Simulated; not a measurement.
## Hyperfine shifts in Li2MnSiO4 from spin-polarised DFT

How far does Mn shift the 7Li, 29Si and 17O resonances of Li2MnSiO4 at 320 K?

Method: DFT, r2SCAN, plane-wave PAW, default files (PAW set soft_2), collinear spin, scalar-relativistic.

## Step 1: Starting point

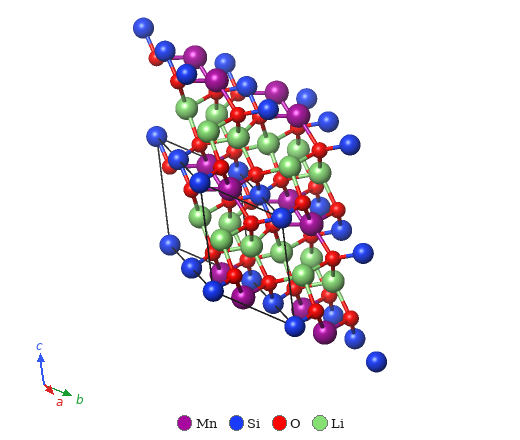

The starting structure, seen slightly off an axis (manganese purple, silicon blue, oxygen red, lithium green). 1×2×2 cells are drawn. Bonds to atoms that aren't drawn are left out. Some periodic images of atoms are drawn too.

The cell is a computed entry of the Materials Project; it need not be the form that is stable at ambient conditions. The run's cell holds 16 atoms, a multiple of the primitive cell, so that one ion can be reversed against another. The atoms were relaxed beforehand at this level of theory at fixed cell, with all moments parallel.

## Step 2: The ferromagnetic state

The hyperfine field is read from the state with all Mn moments parallel, which stands for the saturated paramagnet.

The input, input.yaml:

```yaml
crystal:
  lattice:
    - [9.027464, 0.0, 0.0]
    - [0.0, 4.513732, 0.0]
    - [-2.256866, -2.256866, 4.280301]
  atoms:
    - { symbol: Mn, position: [0.25, 0.4999998741, 0.0], spin: 5.0 }
    - { symbol: Mn, position: [0.75, 0.4999998741, 0.0], spin: 5.0 }
    - { symbol: Si, position: [0.0, -3.44e-08, 0.0] }
    - { symbol: Si, position: [0.5, -3.44e-08, 0.0] }
    - { symbol: O, position: [0.3388601815, 0.6777204375, 0.7767727657] }
    - { symbol: O, position: [0.8388601815, 0.6777204375, 0.7767727657] }
    - { symbol: O, position: [0.0495261255, 0.0990522686, 0.7767727292] }
    - { symbol: O, position: [0.5495261255, 0.0990522686, 0.7767727292] }
    - { symbol: O, position: [0.1611398185, 0.9009476718, 0.2232272343] }
    - { symbol: O, position: [0.6611398185, 0.9009476718, 0.2232272343] }
    - { symbol: O, position: [0.4504738745, 0.3222795395, 0.2232272708] }
    - { symbol: O, position: [0.9504738745, 0.3222795395, 0.2232272708] }
    - { symbol: Li, position: [0.1250000389, 0.7500001363, 0.5000000297] }
    - { symbol: Li, position: [0.6250000389, 0.7500001363, 0.5000000297] }
    - { symbol: Li, position: [0.3749999611, 0.2500001066, 0.4999999703] }
    - { symbol: Li, position: [0.8749999611, 0.2500001066, 0.4999999703] }
magnetization:
  spin_polarized: true
kpoints:
  mp_grid: { grid: [3, 6, 6] }
scf:
  lower_state_search: "off"
  occupations: { method: fermi_dirac, width: 0.02 }
hamiltonian:
  xc: r2scan
output:
  efg:
    contact_densities: true
    quadrupole_moments_barn: { Mn: 0.33, O: -0.02558, Li: -0.0401 }
  forces: false
  write_density: true
  write_potential: true
  elf: true
  volumetric_format: npy
```

Started as:

```sh
dft run input.yaml --threads 4 --pin off --max-ram 8192MiB --backend cpu --events-out ev --progress --plain --runs-dir out
```

Numbers of over 12 decimals in the logs are rounded to 6 here.

The program printed:

```text
[a pick of lines, long numbers rounded; other set-up, energy and force rows are left out]
Functional definition: r2SCAN
Crystal: 16 atoms, lattice volume = 174.412 Å³
Basis set: ecut = 500 eV, 4429 PW (Γ), exchange–correlation on 288×144×160 points (64 copies of the dense FFT grid, shifted against one another)
Symmetry: 4 space group operations
Magnetic group: BNS 121.327 (UNI 987), of the structure as read, at distance tolerance 5.6e-5 Å
k-points: 34 of 108 (time reversal used)
Functional: x = r2scan, c = r2scan; τ floored in thin density (d = 2e-4 eV/Å³)
SCF iter   1: F=-14388.497906 eV  HF=-14487.197926 eV  |F-HF|=9.87e1  |Δ(HF+E_count)|=         —  Δρ=1.66e-1 (↑8.38e-2 ↓1.66e-1)  dr2=1.11e2  dr2_τ=3.96e-1  dr2_m=3.83e0  M=9.061 μB ∫|m|=9.061 μB  β_m=0.30  ethr=3.10e-3  ⟨swp⟩=6.0  Hψ=19196  notcnv=0  defer=93
preconditioner: auto → Kerker (q_TF=auto, 2.478 Å⁻¹)  [metal: Δε(μ)=0.005 eV  Ē_g=14.615 eV  σ=0.020 eV  W_gap=0.07  n_scr=44 (ndim 8)  ℏωp=24.2 eV  f_vac=0.000  D(μ)=16.97/eV (n_scr^D=212)]
SCF iter   2: F=-14471.337260 eV  HF=-14475.390357 eV  |F-HF|=4.05e0  |Δ(HF+E_count)|=    1.18e1  Δρ=3.41e-2 (↑3.41e-2 ↓3.24e-2)  dr2=9.22e0  dr2_τ=2.31e-1  dr2_m=6.92e-2  M=10.000 μB ∫|m|=10.011 μB  β_m=0.30  ethr=3.10e-3  ⟨swp⟩=3.2  Hψ=10768  notcnv=0  defer=808  κ⁻¹=1.0e0(r=1)
preconditioner: auto → Resta (q_TF=auto, 2.478 Å⁻¹)  ε∞=3.5  [insulator: Δε(μ)=2.936 eV  Ē_g=15.153 eV  σ=0.020 eV  W_gap=1.00  n_scr=44 (ndim 8)  ℏωp=24.2 eV  f_vac=0.000  D(μ)=0.00/eV (n_scr^D=0)  ε∞_Penn≈3.5]
SCF iter   3: F=-14473.744250 eV  HF=-14474.539035 eV  |F-HF|=7.95e-1  |Δ(HF+E_count)|=   8.51e-1  Δρ=2.07e-2 (↑2.07e-2 ↓1.97e-2)  dr2=3.44e0  dr2_τ=3.03e-2  dr2_m=2.91e-2  M=10.000 μB ∫|m|=10.012 μB  β_m=1.20  ethr=3.10e-3  ⟨swp⟩=2.7  Hψ=8222  notcnv=0  defer=806
SCF iter   4: F=-14474.470739 eV  HF=-14474.600235 eV  |F-HF|=1.29e-1  |Δ(HF+E_count)|=   6.12e-2  Δρ=1.46e-2 (↑1.42e-2 ↓1.46e-2)  dr2=1.57e0  dr2_τ=1.16e-2  dr2_m=5.62e-3  M=10.000 μB ∫|m|=10.040 μB  β_m=1.20  ethr=3.10e-3  ⟨swp⟩=2.3  Hψ=5991  notcnv=0  defer=805  κ⁻¹=1.0e0(r=1)
SCF iter   5: F=-14474.914119 eV  HF=-14474.788730 eV  |F-HF|=1.25e-1  |Δ(HF+E_count)|=   1.88e-1  Δρ=8.22e-3 (↑7.26e-3 ↓8.22e-3)  dr2=2.14e-1  dr2_τ=4.99e-3  dr2_m=9.06e-3  M=10.000 μB ∫|m|=10.044 μB  β_m=1.20  ethr=1.60e-3  ⟨swp⟩=2.5  Hψ=7857  notcnv=0  defer=805  κ⁻¹=6.2e-2(r=2)
SCF iter   6: F=-14474.934800 eV  HF=-14474.896968 eV  |F-HF|=3.78e-2  |Δ(HF+E_count)|=   1.08e-1  Δρ=4.74e-3 (↑4.74e-3 ↓4.38e-3)  dr2=8.03e-2  dr2_τ=1.74e-3  dr2_m=2.95e-4  M=10.000 μB ∫|m|=10.036 μB  β_m=1.20  ethr=2.19e-4  ⟨swp⟩=2.3  Hψ=6463  notcnv=0  defer=804  κ⁻¹=2.3e-2(r=3)
SCF iter   7: F=-14474.940177 eV  HF=-14474.942598 eV  |F-HF|=2.42e-3  |Δ(HF+E_count)|=   4.56e-2  Δρ=1.12e-3 (↑1.12e-3 ↓1.02e-3)  dr2=7.42e-3  dr2_τ=1.16e-4  dr2_m=1.90e-4  M=10.000 μB ∫|m|=10.029 μB  β_m=1.20  ethr=8.20e-5  ⟨swp⟩=2.0  Hψ=8184  notcnv=0  defer=804  κ⁻¹=1.4e-3(r=4)
SCF iter   8: F=-14474.941973 eV  HF=-14474.941966 eV  |F-HF|=7.83e-6  |Δ(HF+E_count)|=   6.32e-4  Δρ=5.75e-4 (↑5.75e-4 ↓5.63e-4)  dr2=1.58e-3  dr2_τ=3.23e-5  dr2_m=3.16e-5  M=10.000 μB ∫|m|=10.032 μB  β_m=1.20  ethr=7.57e-6  ⟨swp⟩=2.6  Hψ=7386  notcnv=0  defer=804  κ⁻¹=7.2e-4(r=5)
SCF iter   9: F=-14474.942624 eV  HF=-14474.942118 eV  |F-HF|=5.06e-4  |Δ(HF+E_count)|=   1.52e-4  Δρ=2.76e-4 (↑2.61e-4 ↓2.76e-4)  dr2=2.33e-4  dr2_τ=6.47e-6  dr2_m=4.33e-6  M=10.000 μB ∫|m|=10.032 μB  β_m=1.20  ethr=1.61e-6  ⟨swp⟩=2.0  Hψ=7354  notcnv=0  defer=804  κ⁻¹=1.3e-4(r=6)
SCF iter  10: F=-14474.942679 eV  HF=-14474.942534 eV  |F-HF|=1.45e-4  |Δ(HF+E_count)|=   4.16e-4  Δρ=1.75e-4 (↑1.75e-4 ↓1.53e-4)  dr2=1.12e-4  dr2_τ=1.60e-6  dr2_m=9.67e-7  M=10.000 μB ∫|m|=10.031 μB  β_m=1.20  ethr=2.38e-7  ⟨swp⟩=2.0  Hψ=7923  notcnv=0  defer=804  κ⁻¹=8.6e-6(r=7)
SCF iter  11: F=-14474.942697 eV  HF=-14474.942692 eV  |F-HF|=5.39e-6  |Δ(HF+E_count)|=   1.58e-4  Δρ=6.45e-5 (↑4.73e-5 ↓6.45e-5)  dr2=1.57e-5  dr2_τ=3.13e-7  dr2_m=5.71e-7  M=10.000 μB ∫|m|=10.031 μB  β_m=1.20  ethr=1.14e-7  ⟨swp⟩=2.1  Hψ=7188  notcnv=0  defer=804  κ⁻¹=4.0e-6(r=8)
SCF iter  12: F=-14474.942693 eV  HF=-14474.942688 eV  |F-HF|=4.98e-6  |Δ(HF+E_count)|=   3.83e-6  Δρ=2.42e-5 (↑2.42e-5 ↓2.01e-5)  dr2=2.09e-6  dr2_τ=2.44e-8  dr2_m=1.15e-7  M=10.000 μB ∫|m|=10.031 μB  β_m=1.20  ethr=1.60e-8  ⟨swp⟩=2.0  Hψ=7238  notcnv=0  defer=804  κ⁻¹=1.9e-6(r=8)
SCF iter  13: F=-14474.942694 eV  HF=-14474.942693 eV  |F-HF|=9.01e-7  |Δ(HF+E_count)|=   4.93e-6  Δρ=1.19e-5 (↑1.10e-5 ↓1.19e-5)  dr2=3.78e-7  dr2_τ=1.68e-8  dr2_m=6.79e-9  M=10.000 μB ∫|m|=10.031 μB  β_m=1.20  ethr=2.13e-9  ⟨swp⟩=2.0  Hψ=7248  notcnv=0  defer=804  κ⁻¹=2.0e-6(r=8)
SCF iter  14: F=-14474.942694 eV  HF=-14474.942694 eV  |F-HF|=2.48e-7  |Δ(HF+E_count)|=   9.94e-7  Δρ=5.79e-6 (↑5.70e-6 ↓5.79e-6)  dr2=9.64e-8  dr2_τ=4.20e-9  dr2_m=1.86e-9  M=10.000 μB ∫|m|=10.031 μB  β_m=1.20  ethr=1.02e-10  ⟨swp⟩=12.8  Hψ=23148  notcnv=0  κ⁻¹=1.1e-6(r=8)
SCF iter  15: F=-14474.942694 eV  HF=-14474.942694 eV  |F-HF|=2.03e-8  |Δ(HF+E_count)|=   3.08e-7  Δρ=2.57e-6 (↑2.57e-6 ↓1.99e-6)  dr2=2.52e-8  dr2_τ=3.30e-10  dr2_m=5.07e-10  M=10.000 μB ∫|m|=10.031 μB  ethr=9.83e-11  ⟨swp⟩=4.0  Hψ=13750  notcnv=0
SCF 1 converged in 15 iterations: F = -14474.942694 eV  dr2 = 2.52e-8
SCF converged after 15 iterations
Magnetization: 10.0000 μB (54.0000 up, 44.0000 down)
Absolute magnetization: 10.0316 μB (∫|ρ↑−ρ↓|, with the PAW one-centre terms)
Per-site moments (μB) at R_I (Å): [(4.063536, 0.857771), (4.063536, 0.857771), (0.00565712, 0.680478), (0.00565712, 0.680478), (0.043020, 0.680478), (0.043020, 0.680478), (0.043020, 0.680478), (0.043020, 0.680478), (0.043020, 0.680478), (0.043020, 0.680478), (0.043020, 0.680478), (0.043020, 0.680478), (0.000566606, 0.826361), (0.000566606, 0.826361), (0.000566606, 0.826361), (0.000566606, 0.826361)]
Free energy (F): -14474.942694 eV
Fermi energy:    7.378833 eV
--- PAW observables at the nuclei: V_zz in 10²¹ V/m², potentials from the cell's mean, atoms counted from 1 ---
  atom   1  Mn V_zz =    +7.048208   η = 0.0000   by run symmetry: allowed   C_q = +56.2402 MHz
            electrostatic potential = -3026.001542 V   contact ρ = 87689.723909 e/Å³   contact ρ_s (e/Å³): all electrons -2.718476, valence +7.375573
  atom   2  Mn V_zz =    +7.048208   η = 0.0000   by run symmetry: allowed   C_q = +56.2402 MHz
            electrostatic potential = -3026.001542 V   contact ρ = 87689.723909 e/Å³   contact ρ_s (e/Å³): all electrons -2.718476, valence +7.375573
  atom   3  Si V_zz =    +0.323602   η = 0.0000   by run symmetry: allowed
            electrostatic potential = -1356.393226 V   contact ρ = 12781.416468 e/Å³   contact ρ_s (e/Å³): all electrons +0.328052, valence +0.320861
  atom   4  Si V_zz =    +0.323602   η = 0.0000   by run symmetry: allowed
            electrostatic potential = -1356.393226 V   contact ρ = 12781.416468 e/Å³   contact ρ_s (e/Å³): all electrons +0.328052, valence +0.320861
  atom   5  O  V_zz =    +5.020168   η = 0.5601   by run symmetry: allowed   C_q = -3.1051 MHz
            electrostatic potential = -621.069954 V   contact ρ = 2150.259059 e/Å³   contact ρ_s (e/Å³): all electrons +0.453848, valence +0.533401
  atom   6  O  V_zz =    +5.020168   η = 0.5601   by run symmetry: allowed   C_q = -3.1051 MHz
            electrostatic potential = -621.069954 V   contact ρ = 2150.259059 e/Å³   contact ρ_s (e/Å³): all electrons +0.453848, valence +0.533401
  atom   7  O  V_zz =    +5.020166   η = 0.5601   by run symmetry: allowed   C_q = -3.1051 MHz
            electrostatic potential = -621.069953 V   contact ρ = 2150.259056 e/Å³   contact ρ_s (e/Å³): all electrons +0.453854, valence +0.533407
  atom   8  O  V_zz =    +5.020166   η = 0.5601   by run symmetry: allowed   C_q = -3.1051 MHz
            electrostatic potential = -621.069953 V   contact ρ = 2150.259056 e/Å³   contact ρ_s (e/Å³): all electrons +0.453854, valence +0.533407
  atom   9  O  V_zz =    +5.020168   η = 0.5601   by run symmetry: allowed   C_q = -3.1051 MHz
            electrostatic potential = -621.069954 V   contact ρ = 2150.259059 e/Å³   contact ρ_s (e/Å³): all electrons +0.453848, valence +0.533401
  atom  10  O  V_zz =    +5.020168   η = 0.5601   by run symmetry: allowed   C_q = -3.1051 MHz
            electrostatic potential = -621.069954 V   contact ρ = 2150.259059 e/Å³   contact ρ_s (e/Å³): all electrons +0.453848, valence +0.533401
  atom  11  O  V_zz =    +5.020166   η = 0.5601   by run symmetry: allowed   C_q = -3.1051 MHz
            electrostatic potential = -621.069953 V   contact ρ = 2150.259056 e/Å³   contact ρ_s (e/Å³): all electrons +0.453854, valence +0.533407
  atom  12  O  V_zz =    +5.020166   η = 0.5601   by run symmetry: allowed   C_q = -3.1051 MHz
            electrostatic potential = -621.069953 V   contact ρ = 2150.259056 e/Å³   contact ρ_s (e/Å³): all electrons +0.453854, valence +0.533407
  atom  13  Li V_zz =    -0.029245   η = 0.0000   by run symmetry: allowed   C_q = +0.0284 MHz
            electrostatic potential = -169.947587 V   contact ρ = 94.135640 e/Å³   contact ρ_s (e/Å³): all electrons -0.011894, valence -0.011987
  atom  14  Li V_zz =    -0.029245   η = 0.0000   by run symmetry: allowed   C_q = +0.0284 MHz
            electrostatic potential = -169.947587 V   contact ρ = 94.135640 e/Å³   contact ρ_s (e/Å³): all electrons -0.011894, valence -0.011987
  atom  15  Li V_zz =    -0.029245   η = 0.0000   by run symmetry: allowed   C_q = +0.0284 MHz
            electrostatic potential = -169.947587 V   contact ρ = 94.135640 e/Å³   contact ρ_s (e/Å³): all electrons -0.011894, valence -0.011987
  atom  16  Li V_zz =    -0.029245   η = 0.0000   by run symmetry: allowed   C_q = +0.0284 MHz
            electrostatic potential = -169.947587 V   contact ρ = 94.135640 e/Å³   contact ρ_s (e/Å³): all electrons -0.011894, valence -0.011987
--- Band table (eV; the first three rows and the last of 68) ---
  k-point 0 ↑: bands = ["-78.1156", "-78.1156", "-45.7193", "-45.7193", "-45.5610", "-45.5608", "-45.5608", "-45.5608", "-39.2687", "-39.2629", "-39.2629", "-39.2574", "-14.7641", "-14.5378", "-13.4398", "-13.2586", "-13.2491", "-13.2237", "-13.2206", "-13.2206", "-1.4971", "-1.4844", "0.0052", "0.0865", "0.3849", "0.4898", "0.4898", "0.6293", "0.9282", "1.0815", "1.1407", "1.6805", "1.8508", "2.2416", "2.2462", "2.3 [...]
  k-point 1 ↑: bands = ["-78.1156", "-78.1156", "-45.7193", "-45.7193", "-45.5610", "-45.5608", "-45.5608", "-45.5608", "-39.2686", "-39.2630", "-39.2629", "-39.2574", "-14.7366", "-14.5382", "-13.4308", "-13.2895", "-13.2591", "-13.2268", "-13.2235", "-13.2235", "-1.5046", "-1.4881", "0.1114", "0.1249", "0.4183", "0.5561", "0.5722", "0.5722", "0.9277", "1.0575", "1.0786", "1.7681", "1.8383", "2.1442", "2.2743", "2.2 [...]
  k-point 2 ↑: bands = ["-78.1156", "-78.1156", "-45.7193", "-45.7193", "-45.5610", "-45.5608", "-45.5608", "-45.5608", "-39.2685", "-39.2630", "-39.2629", "-39.2574", "-14.6776", "-14.5382", "-13.4308", "-13.3342", "-13.2895", "-13.2295", "-13.2295", "-13.2268", "-1.5091", "-1.4881", "0.1249", "0.3068", "0.4183", "0.5561", "0.7490", "0.7490", "0.9266", "1.0786", "1.0989", "1.7681", "1.8383", "1.9198", "2.1442", "2.2 [...]
  k-point 33 ↓: bands = ["-71.7690", "-71.7690", "-39.4361", "-39.4359", "-39.2673", "-39.2658", "-39.2634", "-39.2632", "-39.2324", "-39.2321", "-39.2299", "-39.2285", "-14.4184", "-14.3780", "-13.3122", "-13.2716", "-13.2141", "-13.1794", "-13.1737", "-13.1445", "-1.4321", "-1.3267", "-0.0569", "0.1855", "0.3287", "0.5191", "0.7310", "0.7539", "1.6958", "1.9059", "1.9220", "2.0470", "2.2059", "2.4067", "2.6079", "2 [...]
```

Wall time 38 s (4 threads of Intel Xeon 6975P-C (Granite Rapids), shared host); peak memory 1.5 GiB; 2.4 min of CPU time.

The cell holds 10.00 μB on 2 Mn, so S = 2.50. The contact field is B = (2μ₀/3) μB ρ_s, 7.769 T for 1 e/Å³, and A_iso = γB/(2πS) sums over all ions. The valence part leaves out the polarisation of the shells that the files keep in the core (H has none; for Li and Na most or all inner electrons count as valence):

```
site  atom  atoms in cell                     links to Mn  field (T)  valence part (T)  A_iso (MHz)
  Li    13              4   4 Mn through links of 99° (4)    -0.0924           -0.0931       -0.612
  Si     3              2  4 Mn through links of 117° (4)       2.55              2.49        -8.63
   O     5              8        bonded to 1 Mn at 2.08 Å       3.53              4.14        -8.14
```

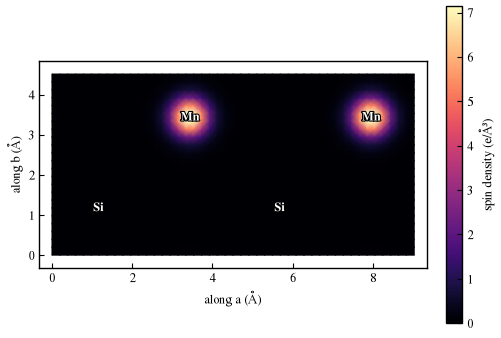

Spin density in the ab plane at fractional z = 0.000, with atoms of Mn and Si within 0.2 Å of it. The map starts off the cell's origin, so that atoms lie inside it.

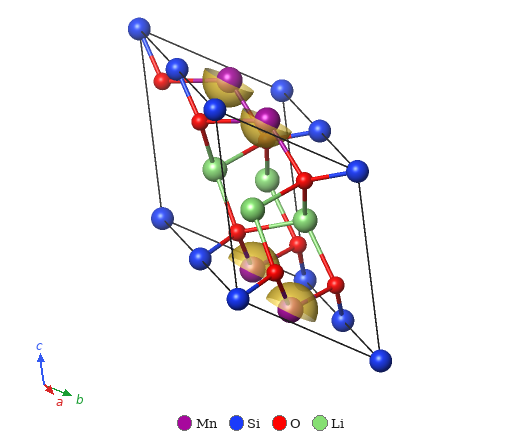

Surface of spin density = 0.54 e/Å³, which holds about 70 % of the integral of its size. Bonds to atoms that aren't drawn are left out.

## Step 3: One ion reversed at a time

Above the ordering point the moments are not free: their couplings set the Weiss constant, which scales every shift. Reversing one ion measures these couplings, and shows at once how much of each shift that ion sends.

input.yaml: that of step 2 with these lines changed.

```diff
@@ -6,4 +6,4 @@
   atoms:
-    - { symbol: Mn, position: [0.25, 0.4999998741, 0.0], spin: 5.0 }
-    - { symbol: Mn, position: [0.75, 0.4999998741, 0.0], spin: 5.0 }
+    - { symbol: Mn, position: [0.25, 0.4999998741, 0.0], spin: -4.1 }
+    - { symbol: Mn, position: [0.75, 0.4999998741, 0.0], spin: 4.1 }
     - { symbol: Si, position: [0.0, -3.44e-08, 0.0] }
@@ -36,5 +36 @@
   forces: false
-  write_density: true
-  write_potential: true
-  elf: true
-  volumetric_format: npy
```

The program printed:

```text
[a pick of lines, long numbers rounded; other set-up, energy and force rows are left out]
[...]
atom   1  Mn V_zz =    +7.051847   η = 0.0021   by run symmetry: allowed   C_q = +56.2693 MHz
[...]
atom   2  Mn V_zz =    +7.051847   η = 0.0021   by run symmetry: allowed   C_q = +56.2693 MHz
[...]
atom   3  Si V_zz =    +0.318338   η = 0.0032   by run symmetry: allowed
[...]
atom   4  Si V_zz =    +0.318338   η = 0.0032   by run symmetry: allowed
[...]
atom   5  O  V_zz =    +5.021070   η = 0.5612   by run symmetry: allowed   C_q = -3.1056 MHz
[...]
atom   6  O  V_zz =    +5.021070   η = 0.5612   by run symmetry: allowed   C_q = -3.1056 MHz
[...]
atom   7  O  V_zz =    +5.015103   η = 0.5649   by run symmetry: allowed   C_q = -3.1019 MHz
[...]
atom   8  O  V_zz =    +5.015103   η = 0.5649   by run symmetry: allowed   C_q = -3.1019 MHz
[...]
atom   9  O  V_zz =    +5.021070   η = 0.5612   by run symmetry: allowed   C_q = -3.1056 MHz
[...]
atom  10  O  V_zz =    +5.021070   η = 0.5612   by run symmetry: allowed   C_q = -3.1056 MHz
[...]
atom  11  O  V_zz =    +5.015103   η = 0.5649   by run symmetry: allowed   C_q = -3.1019 MHz
[...]
atom  12  O  V_zz =    +5.015103   η = 0.5649   by run symmetry: allowed   C_q = -3.1019 MHz
[...]
atom  13  Li V_zz =    -0.029121   η = 0.0073   by run symmetry: allowed   C_q = +0.0282 MHz
[...]
atom  14  Li V_zz =    -0.029121   η = 0.0073   by run symmetry: allowed   C_q = +0.0282 MHz
[...]
atom  15  Li V_zz =    -0.029121   η = 0.0073   by run symmetry: allowed   C_q = +0.0282 MHz
[...]
atom  16  Li V_zz =    -0.029121   η = 0.0073   by run symmetry: allowed   C_q = +0.0282 MHz
[...]
```

Elapsed: 20 s, on 4 threads; peak memory 1.4 GiB; 77 s of CPU time.

The parallel state has -14474.9427 eV at zero smearing. Each flip reverses one ion with all its periodic images. It gives an energy and, by half the change of the contact field, the share of that set of ions in each shift at 320 K (ppm; atoms of one site can get unlike shares):

```
atom reversed  energy (eV)  change (meV)           Li    Si                            O
          Mn1  -14474.9536         -10.9  -331 / -121  6240  1250 / 1930 / 15300 / 16000
```

In mean-field theory Θ = ΔE (S + 1) / (6 S k_B): Θ = -29 K. Couplings between an ion and its own images are missing, and in this cell images lie no farther than 1.2 times the shortest distance between magnetic ions, so couplings that may matter are lost and this Θ is not relied on. Θ = 0 is used for the shifts.

## Step 4: Other levels of theory

Spin transfer to the ligands hangs on how far the functional delocalises the open shell, so other levels show how much the fields depend on it.

Contact fields (T) with all moments parallel; times on 4 threads of Intel Xeon 6975P-C (Granite Rapids), shared host. Each level takes the cutoff that its files ask for.

```
            level  moment (μB)  time       Li    Si     O
           r2SCAN        10.00  38 s  -0.0924  2.55  3.53
           PBEsol        10.00  16 s  -0.0223  2.85  2.82
PBEsol +U Mn 3 eV        10.00  13 s  -0.0250  2.42  2.19
```

(Part 1 of 2 ends here.)

[Logs are printed without paths, hosts, clocks, repeated set-up lines and the standing remarks that a program may print on its own settings, such as how far it seeks lower states.]

[Hosts, paths, dates, database ids (printed as entryN), source tags and the programs' standing remarks are cut or masked in the printed files.]
